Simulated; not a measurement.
# CH₅AlOS: one molecule under many settings

Aim: run CH₅AlOS under a spread of inputs, and see what each costs and gives.

The runs use an electronic-structure code, Gaussian basis; the settings change from run to run.

## (1) The relaxed structure

The structure was relaxed beforehand with PBE0-D4 in a triple-zeta def2 set.

9 atoms, charge 0, spin multiplicity 1.

Atoms are counted from 1 here; the program's logs count them from 0.

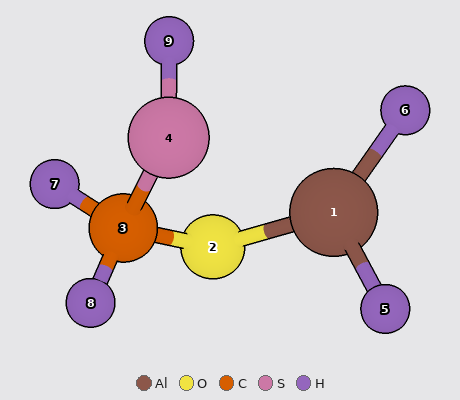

The geometry (aluminium brown, oxygen yellow, carbon orange, sulfur pink, hydrogen purple); atoms are numbered from 1 in the order of the file.

## (2) revPBE0/6-31++G**

Options: unrestricted orbitals.

File in.yaml:

```yaml
crystal:
  periodic: [false, false, false]
  atoms:
    - {symbol: Al, position_ang: [-0.076285, 1.248892, -0.676540]}
    - {symbol: O, position_ang: [-0.337182, -0.460556, -1.058979]}
    - {symbol: C, position_ang: [0.192412, -1.185122, -0.040803]}
    - {symbol: S, position_ang: [0.457465, -0.045863, 1.439438]}
    - {symbol: H, position_ang: [1.301814, 1.876487, -1.148992]}
    - {symbol: H, position_ang: [-1.374566, 2.122692, -0.428552]}
    - {symbol: H, position_ang: [-0.448640, -2.003826, 0.300624]}
    - {symbol: H, position_ang: [1.201960, -1.571426, -0.234915]}
    - {symbol: H, position_ang: [-0.828478, -0.027576, 1.831517]}
basis:
  gaussian: {orbitals: "6-31++G**"}
magnetization: {spin_polarized: true, initial_magnetization: 0}
hamiltonian: {xc: {name: revPBE0}}
```

The run is started by

```bash
dft run in.yaml --threads 2 --pin off --events-out ev --progress --plain --max-ram 4352MiB
```

Log:

```text
Functional definition: revPBE0
  name "revPBE0"
  cite "Zhang & Yang, Phys. Rev. Lett. 80, 890 (1998) doi:10.1103/PhysRevLett.80.890"
  cite "Adamo & Barone, J. Chem. Phys. 110, 6158 (1999) doi:10.1063/1.478522"
  cite "Perdew, Burke & Ernzerhof, Phys. Rev. Lett. 77, 3865 (1996) doi:10.1103/PhysRevLett.77.3865"
  parameter a = 0.25
  parameter kappa = 1.245
  parameter beta = 0.06672455060314922
  exchange = (1 - a)*pbe_x(kappa = kappa, mu = beta*pi^2/3) + a*exact_x
  correlation = pbe_c(beta = beta)
1196 factors; their error is unknown
mean field evaluation 1: about -20586.8224 eV, gradient 3.9e1 eV
mean field evaluation 2: about -20565.1833 eV, gradient 8.1e1 eV
mean field evaluation 4: about -20593.0266 eV, gradient 5.5e0 eV
mean field evaluation 8: about -20593.1498 eV, gradient 3.9e-2 eV
mean field evaluation 16: about -20593.2707 eV, gradient 1.2e-5 eV
mean field -20593.27068755 eV, -756.7887391474 hartree, gradient 1.2e-5 eV, S^2 0.000000; 0 other end points of the search recorded, 0 dependent functions left out
reference -20593.27077094 eV, -756.7887422118 hartree; 24, 24 occupied and 90, 90 virtual orbitals, 1196 factors
Total energy: -20593.27077094 eV, -756.7887422118 hartree
```

Run time: 4.6 s. Hardware: 2 threads of AMD EPYC 7R43, shared host; peak memory 0.33 GiB.

⟨S²⟩ 0.000.

## (3) r2SCANh/6-31G*

in.yaml: that of step 2 with these lines changed.

```diff
@@ -13,4 +13,4 @@
 basis:
-  gaussian: {orbitals: "6-31++G**"}
-magnetization: {spin_polarized: true, initial_magnetization: 0}
-hamiltonian: {xc: {name: revPBE0}}
+  gaussian: {orbitals: "6-31G*"}
+hamiltonian: {xc: {name: r2SCANh}}
+output: {forces: true}
```

Same command.

Log:

```text
Functional definition: r2SCANh
  name "r2SCANh"
  cite "Bursch, Neugebauer, Ehlert & Grimme, J. Chem. Phys. 156, 134105 (2022) doi:10.1063/5.0086040"
  cite "Furness, Kaplan, Ning, Perdew & Sun, J. Phys. Chem. Lett. 11, 8208 (2020) doi:10.1021/acs.jpclett.0c02405"
  cite "Furness, Kaplan, Ning, Perdew & Sun, J. Phys. Chem. Lett. 11, 9248 (2020) doi:10.1021/acs.jpclett.0c03077"
  parent r2scan
  parameter a = 0.1
  parameter k0 = 0.174
  parameter k1 = 0.065
  parameter a1 = 4.9479
  exchange = (1 - a)*r2scan_x(k0 = k0, k1 = k1, a1 = a1) + a*exact_x
  correlation = r2scan_c
761 factors; integrals over basis functions are off by at most 8.5e-4 eV
mean field evaluation 1: about -20589.5022 eV, gradient 4.8e1 eV
mean field evaluation 2: about -20574.7295 eV, gradient 9.7e1 eV
mean field evaluation 4: about -20593.9436 eV, gradient 4.9e0 eV
mean field evaluation 8: about -20594.0823 eV, gradient 1.1e-1 eV
mean field evaluation 16: about -20594.0823 eV, gradient 4.9e-5 eV
mean field -20594.08232021 eV, -756.8185660972 hartree, gradient 4.9e-5 eV, S^2 0.000000; 0 other end points of the search recorded, 0 dependent functions left out
the calculation of the forces begins
reference -20594.08233250 eV, -756.8185665492 hartree; 24, 24 occupied and 54, 54 virtual orbitals, 761 factors
Total energy: -20594.08233250 eV, -756.8185665492 hartree
Atom 0 at    -0.076285     1.248892    -0.676540 Å, force     0.106741     0.231645    -0.002635 eV/Å
Atom 1 at    -0.337182    -0.460556    -1.058979 Å, force    -0.180025    -0.211423    -0.194362 eV/Å
Atom 2 at     0.192412    -1.185122    -0.040803 Å, force     0.067750    -0.209207    -0.153942 eV/Å
Atom 3 at     0.457465    -0.045863     1.439438 Å, force     0.091706     0.256111     0.340257 eV/Å
Atom 4 at     1.301814     1.876487    -1.148992 Å, force     0.042519     0.029880    -0.015001 eV/Å
Atom 5 at    -1.374566     2.122692    -0.428552 Å, force    -0.050799     0.022563     0.029228 eV/Å
Atom 6 at    -0.448640    -2.003826     0.300624 Å, force    -0.055253    -0.068752    -0.009933 eV/Å
Atom 7 at     1.201960    -1.571426    -0.234915 Å, force     0.040217    -0.028774    -0.025525 eV/Å
Atom 8 at    -0.828478    -0.027576     1.831517 Å, force    -0.062856    -0.022044     0.031912 eV/Å
Dipole moment:    -0.043510    -0.353569     0.429041 e Å
```

It took 5.5 s on 2 threads of AMD EPYC 7R43, shared host.

Largest force 0.436 eV/Å, dipole 2.68 D.

## (4) SVWN5/cc-pVDZ

Options: charge -1, multiplicity 2, atoms shaken by 0.03 Å, high accuracy.

File in.yaml:

```yaml
crystal:
  periodic: [false, false, false]
  atoms:
    - {symbol: Al, position_ang: [-0.153866, 1.217047, -0.635224]}
    - {symbol: O, position_ang: [-0.369502, -0.476525, -1.079916]}
    - {symbol: C, position_ang: [0.156627, -1.171020, -0.023837]}
    - {symbol: S, position_ang: [0.401673, -0.063866, 1.451322]}
    - {symbol: H, position_ang: [1.353423, 1.910511, -1.153451]}
    - {symbol: H, position_ang: [-1.344111, 2.162889, -0.447125]}
    - {symbol: H, position_ang: [-0.453658, -1.983299, 0.311086]}
    - {symbol: H, position_ang: [1.229886, -1.569771, -0.272129]}
    - {symbol: H, position_ang: [-0.786585, -0.027944, 1.844484]}
basis:
  gaussian: {orbitals: cc-pVDZ}
total_charge: -1
magnetization: {spin_polarized: true, initial_magnetization: 1}
hamiltonian: {xc: {name: SVWN5}}
accuracy: high
output: {forces: true}
```

Launched as before.

Log:

```text
Functional definition: SVWN5
  name "SVWN5"
  cite "Dirac, Proc. Camb. Phil. Soc. 26, 376 (1930) doi:10.1017/S0305004100016108"
  cite "Slater, Phys. Rev. 81, 385 (1951) doi:10.1103/PhysRev.81.385"
  cite "Vosko, Wilk & Nusair, Can. J. Phys. 58, 1200 (1980) doi:10.1139/p80-159"
  exchange = slater_x
  correlation = vwn5_c
2128 factors; integrals over basis functions are off by at most 3.9e-9 eV
mean field evaluation 1: about -20502.7794 eV, gradient 2.0e1 eV
mean field evaluation 2: about -20493.4271 eV, gradient 4.6e1 eV
mean field evaluation 4: about -20505.4790 eV, gradient 6.7e0 eV
mean field evaluation 8: about -20505.8874 eV, gradient 3.8e-1 eV
mean field evaluation 16: about -20505.8889 eV, gradient 3.0e-4 eV
mean field evaluation 32: about -20505.8489 eV, gradient 2.2e0 eV
mean field -20505.88888234 eV, -753.5775170353 hartree, gradient 8.4e-8 eV, S^2 0.751037; 4 other end points of the search recorded, 0 dependent functions left out
the calculation of the forces begins
reference -20505.88888587 eV, -753.5775171650 hartree; 25, 24 occupied and 64, 65 virtual orbitals, 2128 factors
Total energy: -20505.88888587 eV, -753.5775171650 hartree
Atom 0 at    -0.153866     1.217047    -0.635224 Å, force     1.779787     1.598900    -1.411703 eV/Å
Atom 1 at    -0.369502    -0.476525    -1.079916 Å, force    -0.267566    -0.765890     0.115844 eV/Å
Atom 2 at     0.156627    -1.171020    -0.023837 Å, force     1.509633     0.532327    -1.768366 eV/Å
Atom 3 at     0.401673    -0.063866     1.451322 Å, force     5.169009    -0.018019     0.166277 eV/Å
Atom 4 at     1.353423     1.910511    -1.153451 Å, force    -0.763897    -0.386966     0.257887 eV/Å
Atom 5 at    -1.344111     2.162889    -0.447125 Å, force    -1.016168     0.591564     0.190416 eV/Å
Atom 6 at    -0.453658    -1.983299     0.311086 Å, force    -1.080468    -1.593262     0.681975 eV/Å
Atom 7 at     1.229886    -1.569771    -0.272129 Å, force    -0.874893     0.344462     0.637869 eV/Å
Atom 8 at    -0.786585    -0.027944     1.844484 Å, force    -4.455436    -0.303117     1.129800 eV/Å
Dipole moment:     0.004564    -0.860979     0.798500 e Å
```

Run time: 7.5 s. Hardware: 2 threads of AMD EPYC 7R43, shared host; peak memory 0.29 GiB.

Largest force 5.172 eV/Å, ⟨S²⟩ 0.751.

## (5) B2PLYP/def2-TZVPD

Set apart from the defaults: coordinates scaled by 0.96, high accuracy.

File in.yaml:

```yaml
crystal:
  periodic: [false, false, false]
  atoms:
    - {symbol: Al, position_ang: [-0.073233, 1.198936, -0.649478]}
    - {symbol: O, position_ang: [-0.323695, -0.442134, -1.016620]}
    - {symbol: C, position_ang: [0.184716, -1.137717, -0.039170]}
    - {symbol: S, position_ang: [0.439166, -0.044029, 1.381860]}
    - {symbol: H, position_ang: [1.249741, 1.801428, -1.103032]}
    - {symbol: H, position_ang: [-1.319584, 2.037784, -0.411410]}
    - {symbol: H, position_ang: [-0.430694, -1.923673, 0.288599]}
    - {symbol: H, position_ang: [1.153882, -1.508569, -0.225518]}
    - {symbol: H, position_ang: [-0.795338, -0.026473, 1.758256]}
basis:
  gaussian: {orbitals: def2-TZVPD}
hamiltonian: {xc: {name: B2PLYP}}
accuracy: high
```

Same command.

Log:

```text
Functional definition: B2PLYP
  name "B2PLYP"
  cite "Grimme, J. Chem. Phys. 124, 034108 (2006) doi:10.1063/1.2148954"
  cite "Becke, Phys. Rev. A 38, 3098 (1988) doi:10.1103/PhysRevA.38.3098"
  cite "Lee, Yang & Parr, Phys. Rev. B 37, 785 (1988) doi:10.1103/PhysRevB.37.785"
  parameter a = 0.53
  parameter c = 0.27
  exchange = (1 - a)*b88_x + a*exact_x
  correlation = (1 - c)*lyp_c + c*(mp2_os + mp2_ss)
3534 factors; integrals over basis functions are off by at most 3.9e-9 eV
mean field evaluation 1: about -20580.6286 eV, gradient 4.9e1 eV
mean field evaluation 2: about -20580.7149 eV, gradient 4.9e1 eV
mean field evaluation 4: about -20585.1216 eV, gradient 4.7e0 eV
mean field evaluation 8: about -20585.1690 eV, gradient 4.8e-1 eV
mean field evaluation 16: about -20585.1694 eV, gradient 1.0e-4 eV
mean field -20585.16942428 eV, -756.4910232132 hartree, gradient 4.2e-8 eV, S^2 0.000000; 0 other end points of the search recorded, 0 dependent functions left out
12 core orbitals not correlated: weight in the atoms' cores, before any rotation towards them, 1.000 or more for the frozen orbitals, at most 0.000 for the correlated occupied ones
reference -20585.16945314 eV, -756.4910242739 hartree; 12, 12 occupied and 187, 187 virtual orbitals, 3534 factors
second order -21.70746505 eV of doubles, -0.00000000 eV of singles
Total energy: -20591.03046870 eV, -756.7064126231 hartree
```

Wall time 35 s (2 threads of AMD EPYC 7R43, shared host); peak memory 1.3 GiB.

## (6) RPBE/def2-mTZVPP

This run has charge -1, multiplicity 2, D3(BJ) with three-body dispersion, the search for lower states set to light.

File in.yaml:

```yaml
crystal:
  periodic: [false, false, false]
  atoms:
    - {symbol: Al, position_ang: [-0.076285, 1.248892, -0.676540]}
    - {symbol: O, position_ang: [-0.337182, -0.460556, -1.058979]}
    - {symbol: C, position_ang: [0.192412, -1.185122, -0.040803]}
    - {symbol: S, position_ang: [0.457465, -0.045863, 1.439438]}
    - {symbol: H, position_ang: [1.301814, 1.876487, -1.148992]}
    - {symbol: H, position_ang: [-1.374566, 2.122692, -0.428552]}
    - {symbol: H, position_ang: [-0.448640, -2.003826, 0.300624]}
    - {symbol: H, position_ang: [1.201960, -1.571426, -0.234915]}
    - {symbol: H, position_ang: [-0.828478, -0.027576, 1.831517]}
basis:
  gaussian: {orbitals: def2-mTZVPP}
total_charge: -1
magnetization: {spin_polarized: true, initial_magnetization: 1}
hamiltonian: {xc: {name: RPBE}, dispersion: d3bjatm}
scf: {lower_state_search: light}
```

Same command.

Log:

```text
Functional definition: RPBE
  name "RPBE"
  cite "Hammer, Hansen & Nørskov, Phys. Rev. B 59, 7413 (1999) doi:10.1103/PhysRevB.59.7413"
  cite "Perdew, Burke & Ernzerhof, Phys. Rev. Lett. 77, 3865 (1996) doi:10.1103/PhysRevLett.77.3865"
  parameter kappa = 0.804
  parameter beta = 0.06672455060314922
  exchange = rpbe_x(kappa = kappa, mu = beta*pi^2/3)
  correlation = pbe_c(beta = beta)
1104 factors; their error is unknown
mean field evaluation 1: about -20594.0130 eV, gradient 2.4e1 eV
mean field evaluation 2: about -20573.8438 eV, gradient 6.9e1 eV
mean field evaluation 4: about -20596.9991 eV, gradient 5.8e0 eV
mean field evaluation 8: about -20597.2793 eV, gradient 1.2e-1 eV
mean field evaluation 16: about -20597.2476 eV, gradient 1.1e-3 eV
mean field evaluation 32: about -20597.1401 eV, gradient 9.3e-1 eV
mean field -20597.24757994 eV, -756.9348872470 hartree, gradient 1.3e-5 eV, S^2 0.752620; 4 other end points of the search recorded, 0 dependent functions left out
reference -20597.24762589 eV, -756.9348889356 hartree; 25, 24 occupied and 92, 93 virtual orbitals, 1104 factors
Total energy: -20598.51535521 eV, -756.9814771289 hartree
```

Wall time 6.5 s (2 threads of AMD EPYC 7R43, shared host); peak memory 0.28 GiB.

⟨S²⟩ 0.753.

(Continued in part 2 of 2.)
